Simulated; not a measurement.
# Bands by layer and vacuum level of the (110) face of bcc Ta (6-atom slab), part 2 of 2

Aim: the bands that angle-resolved photoemission would see on the (110) face of bcc Ta (6-atom slab), and the vacuum level. Spin–orbit coupling is left out of the bands unless a step names it.

DFT, PBEsol, plane-wave PAW, default files, scalar-relativistic.

So far: The structure; Bands by layer.

### Step 2. Bands by layer (continued)

Regions along c: top from 14.7 to 22.0 Å, middle from 10.0 to 14.7 Å.

States with weight above 0.08 nearest the zero at (½,0) of the zone, within the window kept, -7.8 to 1.7 eV (levels that the program groups as degenerate share a row):

```csv
E (eV),"weight, total","weight, top","weight, middle"
-3.58,1.00,0.46,0.08
-3.34,1.00,0.43,0.14
-3.12,1.00,0.28,0.44
-3.07,1.00,0.25,0.50
-2.41,1.00,0.30,0.39
-1.53,1.00,0.27,0.46
-1.18,1.00,0.32,0.35
-0.98,1.00,0.44,0.12
0.28,1.00,0.29,0.42
0.33,1.00,0.29,0.42
```

States with weight above 0.08 nearest the zero at Γ of the zone, within the window kept, -7.8 to 1.7 eV (levels that the program groups as degenerate share a row):

```csv
E (eV),"weight, total","weight, top","weight, middle"
-0.97,1.00,0.23,0.55
-0.49,1.00,0.43,0.14
-0.38,1.00,0.47,0.05
-0.38,1.00,0.30,0.40
0.23,1.00,0.15,0.69
0.23,1.00,0.43,0.13
0.42,1.00,0.33,0.33
0.63,1.00,0.24,0.53
0.70,1.00,0.29,0.43
0.70,1.00,0.28,0.44
```

States with weight above 0.08 nearest the zero at (0,½) of the zone, within the window kept, -7.8 to 1.7 eV (levels that the program groups as degenerate share a row):

```csv
E (eV),"weight, total","weight, top","weight, middle"
-4.33,2.00,0.54,0.92
-3.91,2.00,0.84,0.32
-3.26,2.00,0.64,0.71
-1.55,2.00,0.48,1.05
-1.42,2.00,0.80,0.41
-1.35,2.00,0.70,0.60
-0.33,2.00,0.64,0.72
0.52,2.00,0.68,0.63
1.49,2.00,0.71,0.58
```

States with weight above 0.08 nearest the zero at (½,½) of the zone, within the window kept, -7.8 to 1.7 eV (levels that the program groups as degenerate share a row):

```csv
E (eV),"weight, total","weight, top","weight, middle"
-4.33,2.00,0.54,0.92
-3.91,2.00,0.84,0.32
-3.26,2.00,0.64,0.71
-1.55,2.00,0.48,1.05
-1.42,2.00,0.80,0.41
-1.35,2.00,0.70,0.60
-0.33,2.00,0.64,0.72
0.52,2.00,0.68,0.63
1.49,2.00,0.71,0.58
```

The largest force component on a free atom is 0.010 eV/Å, so the atoms are at rest for these settings too. At the Fermi level the DOS is 7.67 states/eV a cell, and on the broadened curves Ta 5d holds 84 % of the total there.

### Step 3. Core holes

System of this step: Ta. The cell holds 12 atoms: 12 Ta. Cell: a = 5.720 Å, b = 4.671 Å, c = 24.676 Å, α = 90.0°, β = 90.0°, γ = 144.7°. It derives from Ta. How the cell was made: stoichiometric; both faces alike. Regions: L1, 2 atoms (2 Ta); L2, 2 atoms (2 Ta); L3, 2 atoms (2 Ta); mid, 2 atoms (2 Ta); rest, 4 atoms (4 Ta). Vacuum lies along c.

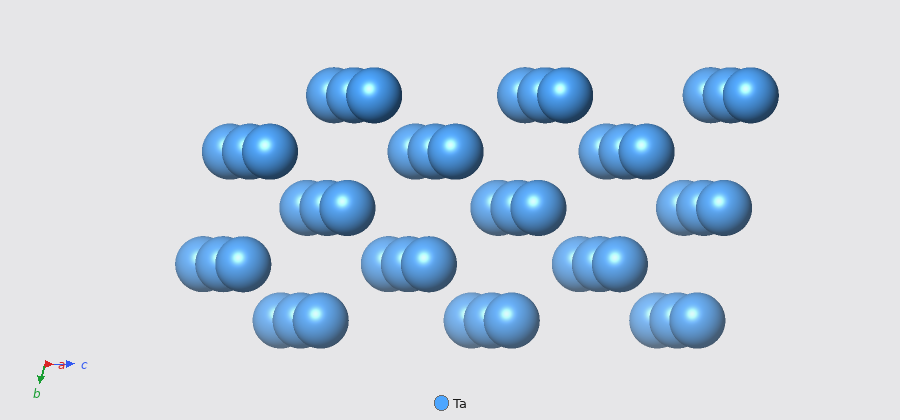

The cell of this step (tantalum blue). 1×2×1 cells are drawn. Some periodic images of atoms are drawn too.

XPS shifts tell sites apart. Each chosen atom gets a core hole in a self-consistent pass of its own, in a cell repeated 2×1×1 to part the hole from its images.

Input file input.yaml:

```yaml
crystal:
  lattice:
    - [5.720201715, 0.0, 0.0]
    - [-3.81346781, 2.6965289483, 0.0]
    - [0.0, 0.0, 24.6763128564]
  atoms:
    - { symbol: Ta_h, position: [0.5, 1.0, 0.7299215458] }
    - { symbol: Ta, position: [1.0, 1.0, 0.7299215458] }
    - { symbol: Ta_h, position: [0.5, 0.5, 0.6405974696] }
    - { symbol: Ta, position: [1.0, 0.5, 0.6405974696] }
    - { symbol: Ta_h, position: [0.5, 1.0, 0.547317899] }
    - { symbol: Ta, position: [1.0, 1.0, 0.547317899] }
    - { symbol: Ta_h, position: [0.5, 0.5, 0.452682101] }
    - { symbol: Ta, position: [1.0, 0.5, 0.452682101] }
    - { symbol: Ta, position: [0.5, 1.0, 0.3594025304] }
    - { symbol: Ta, position: [1.0, 1.0, 0.3594025304] }
    - { symbol: Ta, position: [0.5, 0.5, 0.2700784542] }
    - { symbol: Ta, position: [1.0, 0.5, 0.2700784542] }
kpoints:
  mp_grid: { grid: [14, 14, 1] }
scf:
  occupations: { method: fermi_dirac, width: 0.05 }
  n_extra_bands: 8
hamiltonian:
  xc: pbesol
  pseudopotentials: { kind: paw }
output:
  forces: true
  write_potential: true
  volumetric_format: []
  core_levels:
    shells: { Ta_h: "4f" }
    counted_from: fermi_level
    add_spin: false
```

Command:

```
$ dft run input.yaml --threads 4 --pin off --max-ram 8192MiB --backend cpu --events-out ev --progress --plain --runs-dir out
```

Numbers of over 12 decimals in the logs are rounded to 6 here.

The log of the run:

```text
[...]
Crystal: 12 atoms, lattice volume = 380.624 Å³
Basis set: ecut = 420 eV, 7499 PW (Γ), exchange–correlation on 80×64×360 points (8 copies of the dense FFT grid, shifted against one another)
Bands: 86, of which v1, the nominal top of the filled ones, is band 78 counted from 1 (77 counted from 0)
Symmetry: 4 space group operations
[...]
k-points: 64 of 196
[...]
SCF iter   1: F=—  HF=-117673.318541 eV  |F-HF|=—  |Δ(HF+E_count)|=         —  Δρ=1.05e-2  dr2=1.82e1  ethr=1.77e-3  ⟨swp⟩=8.9  Hψ=26102  notcnv=0  defer=2
[...]
SCF iter   8: F=-117673.016036 eV  HF=-117673.016036 eV  |F-HF|=1.69e-8  |Δ(HF+E_count)|=   5.44e-8  Δρ=1.56e-6  dr2=4.33e-8  ethr=6.41e-11  ⟨swp⟩=13.8  Hψ=52246  notcnv=0
the search or the solves at the SCF's close seem to have found levels that the self-consistency loop had missed (the run counts 1). By its estimate they hold under 1e-12 electrons; where the run keeps them, the occupations were computed again with them
SCF 1 converged in 8 iterations: F = -117673.016036 eV  dr2 = 4.33e-8
[...]
── core hole 1/4: 4f of Ta_h 0 ──
── 4f of Ta_h 0: 22.934 eV over the cell without the hole, in 11 iterations ──
── core hole 2/4: 4f of Ta_h 2 ──
── 4f of Ta_h 2: 22.620 eV over the cell without the hole, in 10 iterations ──
── core hole 3/4: 4f of Ta_h 4 ──
── 4f of Ta_h 4: 22.571 eV over the cell without the hole, in 10 iterations ──
── core hole 4/4: 4f of Ta_h 6 ──
── 4f of Ta_h 6: 22.571 eV over the cell without the hole, in 10 iterations ──
SCF converged after 8 iterations
Free energy (F): -117673.016036 eV
[...]
Internal energy: -117672.892208 eV  (E = F + TS)
E sigma→0 (E₀):  -117672.954122 eV
Entropy (-TS):   -0.123828 eV (-10.319 meV/atom)
Fermi energy:    8.579645 eV
[...]
--- Forces (eV/Å), atoms counted from 1 ---
  atom   1  Ta_h     0.00000000    -0.00000000    -0.02231739
  atom   2  Ta       0.00000000    -0.00000000    -0.02231739
  atom   3  Ta_h     0.00000000     0.00000000     0.01612019
  atom   4  Ta       0.00000000     0.00000000     0.01612009
  atom   5  Ta_h     0.00000000    -0.00000000    -0.16202817
  atom   6  Ta       0.00000000    -0.00000000    -0.16202805
  atom   7  Ta_h     0.00000000     0.00000000     0.16202775
  atom   8  Ta       0.00000000     0.00000000     0.16202799
  atom   9  Ta      -0.00000000    -0.00000000    -0.01611972
  atom  10  Ta       0.00000000    -0.00000000    -0.01612002
  atom  11  Ta       0.00000000     0.00000000     0.02231730
  atom  12  Ta       0.00000000     0.00000000     0.02231690
  max |Σ_I F_I| component: 5.18e-7 eV/Å
--- Band table (eV; the first three rows and the last of 64) ---
  k-point 0: bands = [... 74 lower, 8.8564, 8.9059, 9.0042, 9.2122, 9.2808, 9.2827, 9.6488, 9.7962, ... 4 higher]
  k-point 1: bands = [... 74 lower, 8.7423, 8.7803, 8.8967, 9.1333, 9.2812, 9.3366, 9.5083, 9.8826, ... 4 higher]
  k-point 2: bands = [... 74 lower, 8.5081, 8.5085, 8.7855, 8.8498, 8.9086, 9.3031, 9.3116, 9.6679, ... 4 higher]
  k-point 63: bands = [... 74 lower, 8.6459, 8.6459, 8.6520, 8.6520, 9.3184, 9.3184, 9.6318, 9.6318, ... 4 higher]
--- Core levels from the Fermi level (as output.core_levels.counted_from types it; a hole's nearest image at 3.3 Å) ---
  the holes have no spin, as output.core_levels.add_spin types it
  atom         alike  shell      binding/eV   shift/eV difference/eV images/eV   SCF
  Ta_h 0           1     4f          22.934     +0.000        22.934         –    11
  Ta_h 2           1     4f          22.620     -0.314        22.620         –    10
  Ta_h 4           1     4f          22.571     -0.364        22.571         –    10
  Ta_h 6           1     4f          22.571     -0.364        22.571         –    10
  the dataset of Ta_h with a 4f hole: scattering error 0.245 eV; outside its bounds: its channels together can move a line by 0.249 eV; free atom: scalar-relativistic, large and small components
  the two lines of Ta_h's 4f: 4f5/2 +1.080 eV and 4f7/2 -0.810 eV off its levels, 3 : 4 in strength
```

It took 5 min on 4 threads of Intel Xeon at 2.80GHz (Skylake/Cascade Lake), shared host; peak memory 2 GiB.

This step gave:

| Item | Value |
| --- | --- |
| free energy | -117673.0160 eV |
| energy at zero smearing | -117672.9541 eV |
| smearing term TS | 0.1238 eV |
| Fermi energy | 8.580 eV |
| symmetry operations | 4 |

Each level is the free energy with the hole less that without it. The electron goes to the Fermi level, so the difference is a binding energy from E_F. The hole's nearest image is 3.3 Å away, so near that the screening clouds of neighbouring holes overlap, and the holes carry no spin, so absolute levels are rough.

```csv
atom,region,shell,level (eV),shift (eV),j lines (eV),doubts
Ta1,layer 1,4f,22.93,+0.36,24.01 / 22.12,dataset error 0.25 eV
Ta3,layer 2,4f,22.62,+0.05,23.70 / 21.81,dataset error 0.25 eV
Ta5,layer 3,4f,22.57,+0.00,23.65 / 21.76,dataset error 0.25 eV
Ta7,middle,4f,22.57,+0.00,23.65 / 21.76,dataset error 0.25 eV
```

Levels of p, d and f shells are means over their two j lines, weighted by degeneracy; the splitting comes from the atom's own solve. Shifts count from the last listed atom of each element.

The Ta 4f lines of the listed atoms alone (other atoms of the cell aren't counted), as Gaussians 0.8 eV wide, no depth weighting. Intensity against Ta 4f level; read off at these points:

```csv
Ta 4f level (eV),intensity (%)
20.500,0.0727
20.750,0.877
21.000,6.19
21.250,25.8
21.500,64.0
21.750,96.7
21.843,100.0
22.000,91.9
22.250,56.9
22.500,23.7
22.750,8.09
23.000,10.4
23.250,30.9
23.500,61.1
23.750,74.9
24.000,58.7
24.250,30.4
24.500,10.5
24.750,2.36
25.000,0.335
25.250,0.0287
25.500,0.00149
```

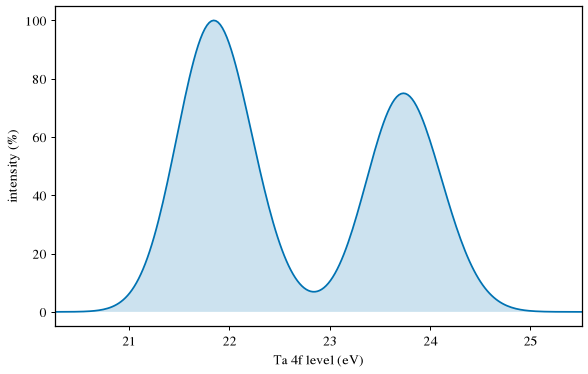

Intensity, plotted against Ta 4f level.

### Step 4. Results

```
work function                                                                 : 4.81 eV
states held at the top                                                        : -0.38 eV at Γ (47 % on each face)
Ta 5d centre of the filled part above −10 eV, from the plotted curve, layer 1 : -1.62 eV
Ta 5d centre of the filled part above −10 eV, from the plotted curve, layer 3 : -1.78 eV
Ta 5d centre of the filled part above −10 eV, from the plotted curve, middle  : -1.78 eV
Ta core shifts among the listed atoms, from the last listed one               : +0.00 to +0.36 eV
```

What this shows: The Fermi level of the (110) face of bcc Ta (6-atom slab) lies 4.81 eV below the vacuum. 1 level of weight over 0.3 between −3.0 and 1.7 eV at the labelled points keeps to the outer layers (over 36 % in the top region, under 6 % in the middle), as surface states do (in so thin a slab a quantum-well level with a node in the middle can look the same); it lies at -0.38 eV (Γ). Core shifts: Ta +0.00 to +0.36 eV. Among the sites run, the most bound Ta 4f level is that of Ta1 (layer 1), bonded to 10 Ta; the least bound, 0.36 eV shallower, that of Ta7 (middle), tied with Ta5, bonded to 14 Ta. At 21.2 eV the valence spectrum has its highest listed peaks within 9.15 eV at 0.6 eV (Ta 5d), 1.4 eV (Ta 5d) and 3.0 eV (Ta 5d). At 1486.7 eV the valence spectrum has its highest listed peaks within 9.15 eV at 0.5 eV (Ta 5d), 1.4 eV (Ta 5d) and 3.0 eV (Ta 5d). The shell named is the one with most of the intensity, cross sections included, not always the one with most states there. Small or evenly spaced maxima in the DOS and spectra can be ripples of the k-mesh or the slab's few quantum-well levels. Spin–orbit coupling is left out, which matters for the heavy atoms here. The slab's own atoms span 11.3 Å, so bulk bands appear as a few quantum-well levels, and states of the two faces can mix.

[Logs are printed without paths, hosts, clocks, repeated set-up lines and the standing remarks that a program may print on its own settings, such as how far it seeks lower states.]

[Hosts, paths, dates, database ids (printed as entryN), source tags and the programs' standing remarks are cut or masked in the printed files.]

[Maps of the electrostatic potential energy from the program leave out the sawtooth potential of an applied field or a dipole correction, so their vacuum need not be flat; work functions include it.]
